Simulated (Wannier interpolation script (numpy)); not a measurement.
# Spin Hall conductivity of Ag by two programs

Ag (space group Im3̄m, No. 229); a = 3.311 Å. The same cell went through two programs with PBE and spin–orbit coupling: the unnamed code with norm-conserving potentials and a cutoff of 890 eV, Quantum ESPRESSO with norm-conserving potentials and 1143 eV. Both sets of Wannier functions (6 × 6 × 6 k-points) were summed by one script, so the plot compares the states and their Wannier functions, not the sum. In σ^z_xy the upper letter is the direction of the spin, the lower ones those of current and field. The unit, (ħ/e) S/cm, gives half the numbers of ħ/2e.

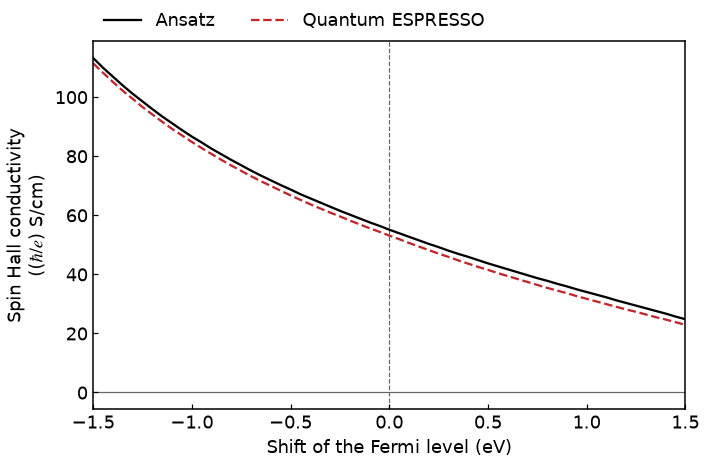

At the Fermi level the spin Hall conductivity σ^z_xy is 55 with the unnamed code and 53 (ħ/e) S/cm with Quantum ESPRESSO. Over the range shown the curves lie at most 2 (ħ/e) S/cm apart, at +0.80 eV, or 2 % of the largest value. This is the intrinsic part alone; skew scattering and side jump are left out. This is not the usual form of Ag, which has the space group Fm3̄m.

Values given without a source come from calculations.

Measured cost of this study's runs, whether or not they are used above (PBE, spin-orbit, Ag, 1 atom), on shared hosts:

| program | run | k-mesh | cutoff | hardware | wall time |
| --- | --- | --- | --- | --- | --- |
| Wannier interpolation script | sums over meshes up to 132×132×132 | 6×6×6 | 890 eV | 2 threads of Arm Neoverse V1 | 64 s |
| Quantum ESPRESSO's pw.x | SCF | 9×9×9 | 1142.9 eV | 2 MPI ranks of Arm Neoverse V1 | 16 s |
| Quantum ESPRESSO's pw.x | states at fixed density | 6×6×6 | 1142.9 eV | 2 MPI ranks of Arm Neoverse V1 | 2.2 min |
| Wannier interpolation script | sums over meshes up to 132×132×132 | 6×6×6 | 1142.9 eV | 2 threads of Arm Neoverse V1 | 59 s |

Each time is that of one step. Some steps read the files of earlier runs, which need not all be listed here.
